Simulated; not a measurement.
# The band structure of WO₂

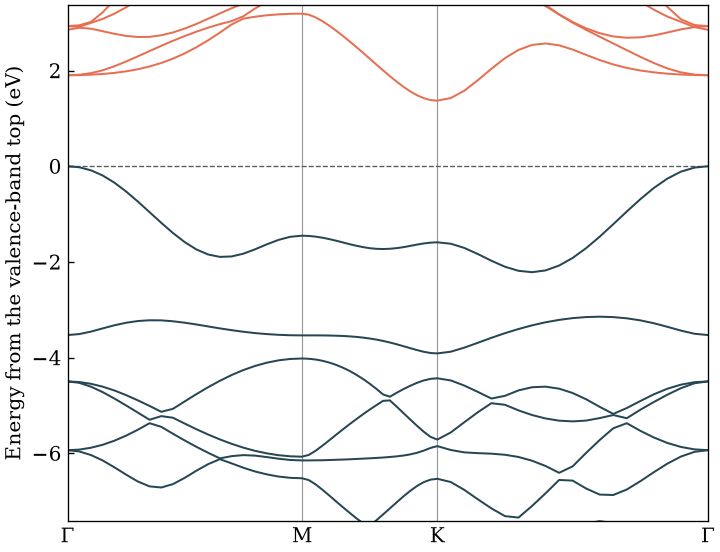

A single layer of WO₂ with a hexagonal cell, 2.5 Å from its lowest to its highest nuclei, with a = 2.834 Å in the plane. These bands were taken from a PBE calculation by the program (a plane-wave cutoff of 420 eV and 11 × 11 × 1 k-points). Zero is the top of the valence band.

Along this path the valence-band top lies at Γ and the conduction-band bottom at K. The gap between them is 1.37 eV and indirect; the smallest vertical gap is 1.90 eV, at Γ. The uppermost valence band stands alone and spans 2.2 eV. PBE as a rule gives too small a gap, so the measured one is probably larger. Spin–orbit coupling is left out.

The run (SCF and bands, PBE, WO2, 3 atoms, k-mesh 11×11×1, cutoff 420 eV) took 6.8 s on 4 threads of Intel Xeon Platinum 8488C (Sapphire Rapids), shared host.
